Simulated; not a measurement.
# Relaxation around Cd on the B site in BP

Cd on the B site in BP, a crystal with space group F4̄3m: neutral, in a supercell of 54 atoms whose total spin moment was set to 1 μB. The atoms were relaxed with r²SCAN.

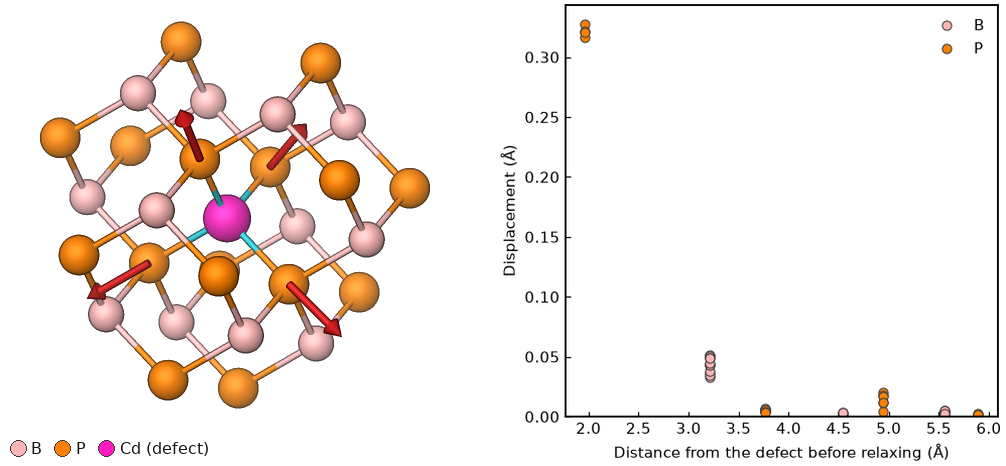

Left: the surroundings of the defect before relaxing, with arrows 5 times as long as the displacements. Right: how far each other atom moves.

The nearest neighbours of the Cd atom are four P. Their distance from it grows from 1.96 to 2.29 Å on average. The largest displacement of another atom is 0.33 Å; beyond 4.8 Å, half the shortest distance between a defect and its periodic image, no atom moves by more than 0.02 Å.

Run time: 10 min on 4 threads of Arm Neoverse V1, shared host (relaxation of atoms, r2SCAN, spin-polarised, CdB26P27, 54 atoms, k-mesh 2×2×2, cutoff 500 eV).
